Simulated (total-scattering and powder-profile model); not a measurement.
# Peak widths in the powder pattern of Ag₂O: size and strain

Ag₂O, cubic, space group Pn3̄m (No. 224); a = 4.718 Å. The lines were simulated for Cu Kα₁ radiation with everything equal but the crystallites: large ones, ones of 100 nm and 50 nm, and ones with a microstrain of 0.4 %. The left panel shows the shape that the simulation gives one line, without its neighbours; the right one shows the widths of all lines.

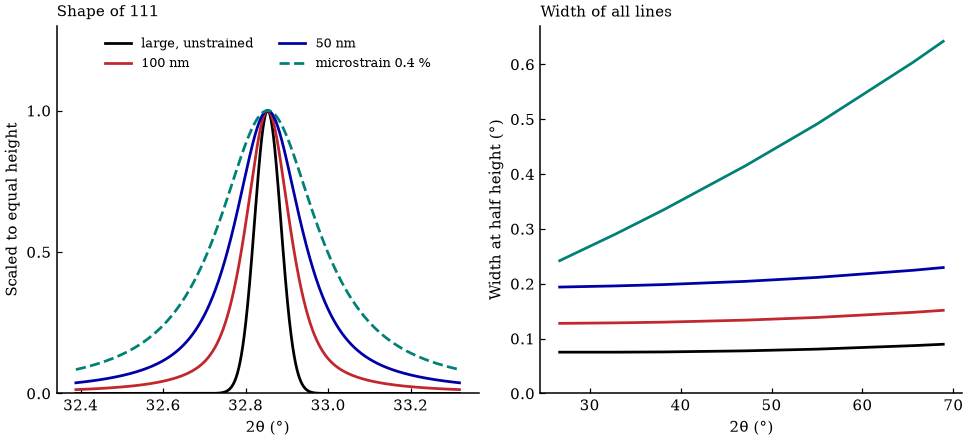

(111) at 32.9° is 0.075° wide for large, unstrained crystallites, which is the instrument's share, and 0.196° for crystallites of 50 nm. Scherrer's formula D = 0.9λ/(β cos θ), with the difference of 0.121° as β, gives 69 nm against the 50 nm put in; the two widths don't simply add, since the instrument's part is Gaussian and that of the size Lorentzian. Microstrain, a spread of the lattice constants, broadens lines by 4ε tan θ and so acts most at high angles (0.242° to 0.642° wide over this range at 0.4 %), while the size broadens them by 1/cos θ, nearly evenly at low angles. That difference tells the two apart.
